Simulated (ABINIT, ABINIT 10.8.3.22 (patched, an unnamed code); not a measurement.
**How the form of the self-energy moves the gap of LiCl (Fm-3m)**

Wanted: the gap of LiCl (Fm-3m) under several approximations, with cost.

Program: ABINIT 10.8.3.22 (patched build). Level of theory: LDA and many-body steps on it, plane waves. Results are calculated unless marked as measured.

The database entry behind the starting cell differs from later determinations by our own check (0.1 to 0.3 % short, probably kX units), so it need not match the best structure at ambient conditions.

## 1. The starting structure

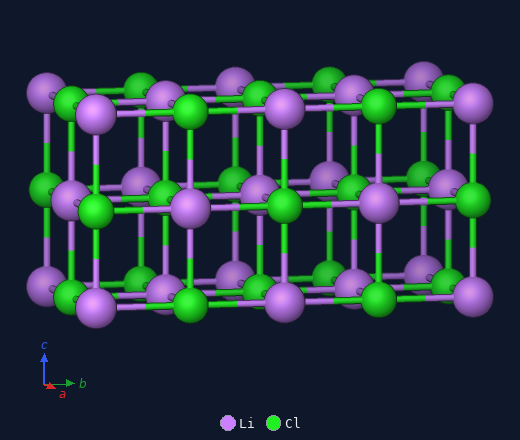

The cell as given, slightly off an axis (lithium purple, chlorine green). 1×2×1 cells are drawn. This picture shows the conventional cell, with its axes. Some periodic images of atoms are drawn too.

The cell and positions come from the Crystallography Open Database and are kept as given unless a step says otherwise.

## 2. Empty states on the mesh, 4×4×4 mesh, 176 bands

This step: ABINIT 10.8.3.22 (patched build); DFT, LDA, plane waves, norm-conserving pseudopotentials.

The sums over transitions need many empty states on a uniform mesh; this step solves for them.

Contents of run.abi:

```
acell 3*1.0 Angstrom
rprim 
  0.000000000000 2.564770000000 2.564770000000
  2.564770000000 0.000000000000 2.564770000000
  2.564770000000 2.564770000000 -0.000000000000
ntypat 2
znucl 3 17
natom 2
typat 1 2
xred 
  0.000000000000 0.000000000000 0.000000000000
  0.500000000000 0.500000000000 0.500000000000
pp_dirpath "pseudos"
pseudos "Li.upf, Cl.upf"
ecut 33
ngkpt 4 4 4
nshiftk 1
shiftk 0 0 0
kptopt 1
chksymbreak 0
iscf -2
irdden 1
istwfk *1
nband 176
nbdbuf 16
tolwfr 1e-09
nstep 60
prtvol 0
indata_prefix "in"
outdata_prefix "out"
tmpdata_prefix "tmp"
```

Command:

```bash
$ abinit run.abi > log
```

Numbers of over 12 decimals in the logs are rounded to 6 here.

What it wrote:

```text
.Version 10.8.3.22 of ABINIT. v10.8.2 released Aug 2026.

 Symmetries : space group Fm -3 m (#225); Bravais cF (face-center cubic)
[... echo of the input left out ...]
== DATASET  1 ==================================================================
-   mpi_nproc: 1, omp_nthreads: -1 (-1 if OMP is not activated)

--- !DatasetInfo
iteration_state: {dtset: 1, }
dimensions: {natom: 2, nkpt: 8, mband: 176, nsppol: 1, nspinor: 1, nspden: 1, mpw: 2085, }
cutoff_energies: {ecut:  33.0, pawecutdg:  -1.0, }
[...]
5.45267    5.45267    5.49479    5.59344    5.59344    5.59444    5.59444    5.59444
   5.59653    5.84477    5.84477    5.84477    5.94553    5.94554    6.21449    6.22124
 prteigrs : prtvol=0 or 1, do not print more k-points.

== END DATASET(S) ==============================================================
================================================================================

 -outvars: echo values of variables after computation  --------
            nband         176
             nkpt           8
          spgroup         225
 [... the other variables as echoed above ...]

 Calculation completed.
```

Elapsed: 55 s, on 1 MPI rank of Arm Neoverse V2, shared host; peak memory 0.1 GiB.

Numbers from this step:

```
gap                                                           : 5.989 eV
k of the valence top                                          : 0, 0, 0
k of the conduction bottom                                    : 0, 0, 0
least direct gap                                              : 5.989 eV
k points computed                                             : 8
lowest point of the top converged band, above the valence top : 148.2925 eV
```

On this mesh the gap is 5.989 eV.

The density comes from a self-consistent run that is not shown.

## 3. Screening, 4×4×4 mesh, 68 bands, screening to 141.5 eV

The RPA dielectric matrix is built and inverted for each q.

This step: RPA screening on LDA, plane waves, norm-conserving pseudopotentials.

Changes to run.abi since step 2:

```diff
@@ -20,10 +20,11 @@
 chksymbreak 0
-iscf -2
-irdden 1
 istwfk *1
-nband 176
-nbdbuf 16
-tolwfr 1e-09
-nstep 60
-prtvol 0
+occopt 1
+irdwfk 1
+optdriver 3
+nband 68
+ecuteps 5.2
+inclvkb 2
+awtr 1
+symchi 1
 indata_prefix "in"
```

Command:

```bash
$ abinit run.abi > log
```

What it wrote:

```text
.Version 10.8.3.22 of ABINIT. v10.8.2 released Aug 2026.

 Symmetries : space group Fm -3 m (#225); Bravais cF (face-center cubic)
[... echo of the input left out ...]
== DATASET  1 ==================================================================
-   mpi_nproc: 1, omp_nthreads: -1 (-1 if OMP is not activated)

--- !DatasetInfo
iteration_state: {dtset: 1, }
dimensions: {natom: 2, nkpt: 8, mband: 68, nsppol: 1, nspinor: 1, nspden: 1, mpw: 2085, }
cutoff_energies: {ecut:  33.0, pawecutdg:  -1.0, }
electrons: {nelect:   1.00000000E+01, charge:   0.00000000E+00, occopt:   1.00000000E+00, tsmear:   1.00000000E-02, }

 SCREENING: Calculation of the susceptibility and dielectric matrices

 Based on a program developped by R.W. Godby, V. Olevano, G. Onida, and L. Reining.
 Incorporated in ABINIT by V. Olevano, G.-M. Rignanese, and M. Torrent.
.Using double precision arithmetic ; gwpc =  8

[... cell and pseudopotentials left out ...]
--------------------------------------------------------------------------------

 ==== K-mesh for the wavefunctions ====
 Number of points in the irreducible wedge :     8
[... list of points left out ...]
 Together with 48 symmetry operations and time-reversal symmetry
 yields    64 points in the full Brillouin Zone.

 ==== Q-mesh for the screening function ====
 Number of points in the irreducible wedge :     8
[... list of points left out ...]
 Together with 48 symmetry operations and time-reversal symmetry
 yields    64 points in the full Brillouin Zone.

 setmesh: FFT mesh size selected  =    25x   25x   25
          total number of points  =        15625

 vcoul_init : cutoff-mode = AUXILIARY_FUNCTION
 q-points for optical limit:   1
     1)      0.000010    0.000020    0.000030

- screening: taking advantage of time-reversal symmetry
- Maximum band index for partially occupied states nbvw = 5
- Remaining bands to be divided among processors   nbcw = 63
- Number of bands treated by each node ~63

 Number of electrons calculated from density =   10.0000; Expected =   10.0000
 average of density, n =  0.043917
 r_s =    1.7583
 omega_plasma =   20.2148 [eV]

 calculating chi0 at frequencies [eV] :
  1    0.000000E+00    0.000000E+00
  2    0.000000E+00    2.021481E+01

--------------------------------------------------------------------------------
  q-point number  1        q = ( 0.000000, 0.000000, 0.000000) [r.l.u.]
--------------------------------------------------------------------------------
[... chi0 elements left out ...]
 For q-point:  0.000010 0.000020 0.000030
  dielectric constant =   2.9963
  dielectric constant without local fields =   3.5112

  Average fulfillment of the sum rule on Im[epsilon] for q-point    1 :     72.29  [%]
[... wings left out ...]
  q-point number  2        q = ( 0.250000, 0.000000, 0.000000) [r.l.u.]
--------------------------------------------------------------------------------
[... chi0 elements left out ...]
  Average fulfillment of the sum rule on Im[epsilon] for q-point    2 :     81.12  [%]

 [... 6 further q-points ...]
```

Run time: 12 s. Hardware: 1 MPI rank; peak memory 0.21 GiB.

Numbers from this step:

* ε∞ with local fields, on this mesh, along the program's q direction: 2.996
* the same without local fields: 3.511
* plasma frequency: 20.21 eV
* plane waves in the screening matrix: 137

Local fields lower ε∞ by 15 %. On a Γ-centred mesh this coarse the value itself is usually too large, while a short band sum pulls it down.

## 4. G0W0, Godby-Needs plasmon pole

The self-energy is evaluated for the states that the input lists, and the levels follow from it, in one-shot runs by the linearised quasiparticle equation.

This step: G0W0 on LDA, plane waves, norm-conserving pseudopotentials.

Changes to run.abi since step 3:

```diff
@@ -23,8 +23,15 @@
 irdwfk 1
-optdriver 3
+optdriver 4
 nband 68
+gwcalctyp 0
+ecutsigx 33
+symsigma 1
+nkptgw 1
+kptgw 
+  0.0000000000 0.0000000000 0.0000000000
+bdgw 
+  3 9
 ecuteps 5.2
-inclvkb 2
-awtr 1
-symchi 1
+irdscr 1
+ppmodel 1
 indata_prefix "in"
```

Command:

```bash
$ abinit run.abi > log
```

What it wrote:

```text
.Version 10.8.3.22 of ABINIT. v10.8.2 released Aug 2026.

 Symmetries : space group Fm -3 m (#225); Bravais cF (face-center cubic)
[... echo of the input left out ...]
== DATASET  1 ==================================================================
-   mpi_nproc: 1, omp_nthreads: -1 (-1 if OMP is not activated)

--- !DatasetInfo
iteration_state: {dtset: 1, }
dimensions: {natom: 2, nkpt: 8, mband: 68, nsppol: 1, nspinor: 1, nspden: 1, mpw: 2085, }
cutoff_energies: {ecut:  33.0, pawecutdg:  -1.0, }
electrons: {nelect:   1.00000000E+01, charge:   0.00000000E+00, occopt:   1.00000000E+00, tsmear:   1.00000000E-02, }

 SIGMA: Calculation of the GW corrections

 Based on a program developped by R.W. Godby, V. Olevano, G. Onida, and L. Reining.
 Incorporated in ABINIT by V. Olevano, G.-M. Rignanese, and M. Torrent.
.Using double precision arithmetic ; gwpc =  8

[... cell and pseudopotentials left out ...]
--------------------------------------------------------------------------------

 ==== K-mesh for the wavefunctions ====
 Number of points in the irreducible wedge :     8
[... list of points left out ...]
 Together with 48 symmetry operations and time-reversal symmetry
 yields    64 points in the full Brillouin Zone.

 ==== Q-mesh for screening function ====
 Number of points in the irreducible wedge :     8
[... list of points left out ...]
 Together with 48 symmetry operations and time-reversal symmetry
 yields    64 points in the full Brillouin Zone.

 vcoul_init : cutoff-mode = AUXILIARY_FUNCTION
 q-points for optical limit:   1
     1)      0.000010    0.000020    0.000030
 setmesh: FFT mesh size selected  =    36x   36x   36
          total number of points  =        46656

 Number of electrons calculated from density =   10.0000; Expected =   10.0000
 average of density, n =  0.043917
 r_s =    1.7583
 omega_plasma =   20.2148 [eV]

 === KS Band Gaps ===
  >>>> For spin  1
   Minimum direct gap =   5.9890 [eV], located at k-point      :   0.0000  0.0000  0.0000
   Fundamental gap    =   5.9890 [eV], Top of valence bands at :   0.0000  0.0000  0.0000
                                       Bottom of conduction at :   0.0000  0.0000  0.0000
 SIGMA fundamental parameters:
 PLASMON POLE MODEL  1
 number of plane-waves for SigmaX                 2085
 number of plane-waves for SigmaC and W            137
 number of plane-waves for wavefunctions          2085
 number of bands                                    68
 number of independent spin polarizations            1
 number of spinorial components                      1
 number of k-points in IBZ                           8
 number of q-points in IBZ                           8
 number of symmetry operations                      48
 number of k-points in BZ                           64
 number of q-points in BZ                           64
 number of frequencies for dSigma/dE                 9
 frequency step for dSigma/dE [eV]                0.25
 number of omega for Sigma on real axis              0
 max omega for Sigma on real axis  [eV]           0.00
 zcut for avoiding poles [eV]                     0.10

 EPSILON^-1 parameters (SCR file):
 dimension of the eps^-1 matrix on file            137
 dimension of the eps^-1 matrix used               137
 number of plane-waves for wavefunctions          2085
 number of bands                                    68
 number of q-points in IBZ                           8
 number of frequencies                               2
 number of real frequencies                          1
 number of imag frequencies                          1

 matrix elements of self-energy operator (all in [eV])

 Perturbative Calculation

--- !SelfEnergy_ee
iteration_state: {dtset: 1, }
kpoint     : [   0.000,    0.000,    0.000, ]
spin       : 1
KS_gap     :    5.989
QP_gap     :    8.883
Delta_QP_KS:    2.894
data: !SigmaeeData |
     Band     E0 <VxcDFT>   SigX SigC(E0)      Z dSigC/dE  Sig(E)    E-E0       E
        3   0.082 -14.528 -18.906   2.214   0.801  -0.249 -16.261  -1.733  -1.650
        4   0.082 -14.528 -18.906   2.214   0.801  -0.249 -16.261  -1.733  -1.650
        5   0.082 -14.528 -18.906   2.214   0.801  -0.249 -16.261  -1.733  -1.650
        6   6.071  -9.728  -4.830  -3.519   0.843  -0.187  -8.566   1.162   7.233
        7  11.664  -9.876  -4.327  -3.728   0.832  -0.201  -8.360   1.516  13.180
        8  11.664  -9.876  -4.327  -3.728   0.832  -0.201  -8.360   1.516  13.180
        9  11.664  -9.876  -4.327  -3.728   0.832  -0.201  -8.360   1.516  13.180

== END DATASET(S) ==============================================================
================================================================================

 -outvars: echo values of variables after computation  --------
           etotal      0.0000000000E+00
            nband          68
             nkpt           8
          spgroup         225
 [... the other variables as echoed above ...]

 Calculation completed.
```

Elapsed: 4.5 s, on 1 MPI rank; peak memory 0.22 GiB.

This step gave:

```yaml
g0w0_gap_on_the_points_computed: 8.883 eV
starting_gap_on_the_mesh: 5.989 eV
k_of_the_valence_top: 0, 0, 0
k_of_the_conduction_bottom: 0, 0, 0
z_at_the_valence_top: 0.801
z_at_the_conduction_bottom: 0.843
least_direct_g0w0_gap_on_the_computed_points: 8.883 eV
```

The gap on the mesh goes from 5.99 eV to 8.88 eV, a correction of +2.89 eV.

## 5. G0W0, Hybertsen-Louie plasmon pole

Changes to run.abi since step 4:

```diff
@@ -35,3 +35,3 @@
 irdscr 1
-ppmodel 1
+ppmodel 2
 indata_prefix "in"
```

Command:

```bash
$ abinit run.abi > log
```

What it wrote:

```text
.Version 10.8.3.22 of ABINIT. v10.8.2 released Aug 2026.

 Symmetries : space group Fm -3 m (#225); Bravais cF (face-center cubic)
[... echo of the input left out ...]
== DATASET  1 ==================================================================
-   mpi_nproc: 1, omp_nthreads: -1 (-1 if OMP is not activated)

--- !DatasetInfo
iteration_state: {dtset: 1, }
dimensions: {natom: 2, nkpt: 8, mband: 68, nsppol: 1, nspinor: 1, nspden: 1, mpw: 2085, }
cutoff_energies: {ecut:  33.0, pawecutdg:  -1.0, }
electrons: {nelect:   1.00000000E+01, charge:   0.00000000E+00, occopt:   1.00000000E+00, tsmear:   1.00000000E-02, }

 SIGMA: Calculation of the GW corrections

 Based on a program developped by R.W. Godby, V. Olevano, G. Onida, and L. Reining.
 Incorporated in ABINIT by V. Olevano, G.-M. Rignanese, and M. Torrent.
.Using double precision arithmetic ; gwpc =  8

[... cell and pseudopotentials left out ...]
--------------------------------------------------------------------------------

 ==== K-mesh for the wavefunctions ====
 Number of points in the irreducible wedge :     8
[... list of points left out ...]
 Together with 48 symmetry operations and time-reversal symmetry
 yields    64 points in the full Brillouin Zone.

 ==== Q-mesh for screening function ====
 Number of points in the irreducible wedge :     8
[... list of points left out ...]
 Together with 48 symmetry operations and time-reversal symmetry
 yields    64 points in the full Brillouin Zone.

 vcoul_init : cutoff-mode = AUXILIARY_FUNCTION
 q-points for optical limit:   1
     1)      0.000010    0.000020    0.000030
 setmesh: FFT mesh size selected  =    36x   36x   36
          total number of points  =        46656

 Number of electrons calculated from density =   10.0000; Expected =   10.0000
[...]
number of q-points in BZ                           64
 number of frequencies for dSigma/dE                 9
 frequency step for dSigma/dE [eV]                0.25
 number of omega for Sigma on real axis              0
 max omega for Sigma on real axis  [eV]           0.00
 zcut for avoiding poles [eV]                     0.10

 EPSILON^-1 parameters (SCR file):
 dimension of the eps^-1 matrix on file            137
 dimension of the eps^-1 matrix used               137
 number of plane-waves for wavefunctions          2085
 number of bands                                    68
 number of q-points in IBZ                           8
 number of frequencies                               2
 number of real frequencies                          1
 number of imag frequencies                          1

 matrix elements of self-energy operator (all in [eV])

 Perturbative Calculation

--- !SelfEnergy_ee
iteration_state: {dtset: 1, }
kpoint     : [   0.000,    0.000,    0.000, ]
spin       : 1
KS_gap     :    5.989
QP_gap     :    9.077
Delta_QP_KS:    3.088
data: !SigmaeeData |
     Band     E0 <VxcDFT>   SigX SigC(E0)      Z dSigC/dE  Sig(E)    E-E0       E
        3   0.082 -14.528 -18.906   1.905   0.836  -0.196 -16.596  -2.067  -1.985
        4   0.082 -14.528 -18.906   1.905   0.836  -0.196 -16.596  -2.067  -1.985
        5   0.082 -14.528 -18.906   1.905   0.836  -0.196 -16.596  -2.067  -1.985
        6   6.071  -9.728  -4.830  -3.727   0.872  -0.147  -8.707   1.021   7.092
        7  11.664  -9.876  -4.327  -3.895   0.869  -0.150  -8.438   1.438  13.102
        8  11.664  -9.876  -4.327  -3.895   0.869  -0.150  -8.438   1.438  13.102
        9  11.664  -9.876  -4.327  -3.895   0.869  -0.150  -8.438   1.438  13.102

== END DATASET(S) ==============================================================
================================================================================

 -outvars: echo values of variables after computation  --------
           etotal      0.0000000000E+00
            nband          68
             nkpt           8
          spgroup         225
 [... the other variables as echoed above ...]

 Calculation completed.
```

Run time: 4.3 s. Hardware: 1 MPI rank; peak memory 0.22 GiB.

Numbers from this step:

- G0W0 gap on the points computed: 9.077 eV
- starting gap on the mesh: 5.989 eV
- k of the valence top: 0, 0, 0
- k of the conduction bottom: 0, 0, 0
- Z at the valence top: 0.836
- Z at the conduction bottom: 0.872
- least direct G0W0 gap on the computed points: 9.077 eV

Against G0W0 in ABINIT (4×4×4 mesh, 68 bands, screening to 141.5 eV, Godby-Needs plasmon pole), the gap moves by +0.194 eV.

## 6. G0W0, von der Linden-Horsch plasmon pole

Changes to run.abi since step 5:

```diff
@@ -35,3 +35,3 @@
 irdscr 1
-ppmodel 2
+ppmodel 3
 indata_prefix "in"
```

Command:

```bash
$ abinit run.abi > log
```

What it wrote:

```text
.Version 10.8.3.22 of ABINIT. v10.8.2 released Aug 2026.

 Symmetries : space group Fm -3 m (#225); Bravais cF (face-center cubic)
[... echo of the input left out ...]
== DATASET  1 ==================================================================
-   mpi_nproc: 1, omp_nthreads: -1 (-1 if OMP is not activated)

--- !DatasetInfo
iteration_state: {dtset: 1, }
dimensions: {natom: 2, nkpt: 8, mband: 68, nsppol: 1, nspinor: 1, nspden: 1, mpw: 2085, }
cutoff_energies: {ecut:  33.0, pawecutdg:  -1.0, }
[...]
7  11.664  -9.876  -4.327  -4.006   0.887  -0.127  -8.507   1.369  13.033
        8  11.664  -9.876  -4.327  -4.006   0.887  -0.127  -8.507   1.369  13.033
        9  11.664  -9.876  -4.327  -4.006   0.887  -0.127  -8.507   1.369  13.033

== END DATASET(S) ==============================================================
================================================================================

 -outvars: echo values of variables after computation  --------
           etotal      0.0000000000E+00
            nband          68
             nkpt           8
          spgroup         225
 [... the other variables as echoed above ...]

 Calculation completed.
```

Elapsed: 2.5 s, on 1 MPI rank; peak memory 0.22 GiB.

Numbers from this step:

```
G0W0 gap on the points computed              : 9.058 eV
starting gap on the mesh                     : 5.989 eV
k of the valence top                         : 0, 0, 0
k of the conduction bottom                   : 0, 0, 0
least direct G0W0 gap on the computed points : 9.058 eV
```

Against G0W0 in ABINIT (4×4×4 mesh, 68 bands, screening to 141.5 eV, Godby-Needs plasmon pole), the gap moves by +0.175 eV.

## 7. One-shot COHSEX

This step: one-shot COHSEX on LDA, plane waves, norm-conserving pseudopotentials.

Changes to run.abi since step 6:

```diff
@@ -25,3 +25,3 @@
 nband 68
-gwcalctyp 0
+gwcalctyp 7
 ecutsigx 33
@@ -35,3 +35,2 @@
 irdscr 1
-ppmodel 3
 indata_prefix "in"
```

Command:

```bash
$ abinit run.abi > log
```

What it wrote:

```text
.Version 10.8.3.22 of ABINIT. v10.8.2 released Aug 2026.

 Symmetries : space group Fm -3 m (#225); Bravais cF (face-center cubic)
[... echo of the input left out ...]
== DATASET  1 ==================================================================
-   mpi_nproc: 1, omp_nthreads: -1 (-1 if OMP is not activated)

--- !DatasetInfo
iteration_state: {dtset: 1, }
dimensions: {natom: 2, nkpt: 8, mband: 68, nsppol: 1, nspinor: 1, nspden: 1, mpw: 2085, }
cutoff_energies: {ecut:  33.0, pawecutdg:  -1.0, }
[...]
7  11.664  -9.876  -4.327  -5.244   1.000   0.000  -9.571   0.305  11.969
        8  11.664  -9.876  -4.327  -5.244   1.000   0.000  -9.571   0.305  11.969
        9  11.664  -9.876  -4.327  -5.244   1.000   0.000  -9.571   0.305  11.969

== END DATASET(S) ==============================================================
================================================================================

 -outvars: echo values of variables after computation  --------
           etotal      0.0000000000E+00
            nband          68
             nkpt           8
          spgroup         225
 [... the other variables as echoed above ...]

 Calculation completed.
```

Elapsed: 1.4 s, on 1 MPI rank; peak memory 0.14 GiB.

Numbers from this step:

```
quasiparticle gap on the points computed              : 10.46 eV
starting gap on the mesh                              : 5.989 eV
k of the valence top                                  : 0, 0, 0
k of the conduction bottom                            : 0, 0, 0
least direct quasiparticle gap on the computed points : 10.46 eV
```

Against G0W0 in ABINIT (4×4×4 mesh, 68 bands, screening to 141.5 eV, Godby-Needs plasmon pole), the gap moves by +1.582 eV.

[end of part 1 of 2]

[Paths, hosts, dates, memory and timing lines, banners, echoed tables and standing remarks are left out of the program output.]

[Logs are printed without paths, hosts, clocks, repeated set-up lines and the standing remarks that a program may print on its own settings, such as how far it seeks lower states.]

[Runs of the session that timed out or met a known fault of the program may be left out.]

[Hosts, paths, dates, database ids (printed as entryN), source tags and the programs' standing remarks are cut or masked in the printed files.]

[G0W0 gaps are taken among the corrected bands and points alone; a level outside them can change the order at an edge.]

[Where the unnamed code stands beside ABINIT at settings called matched, ABINIT's density can come from a denser mesh and the files from another edition; pairs whose starting gaps differed by over 0.03 eV were left out, so agreement reads better than it is.]
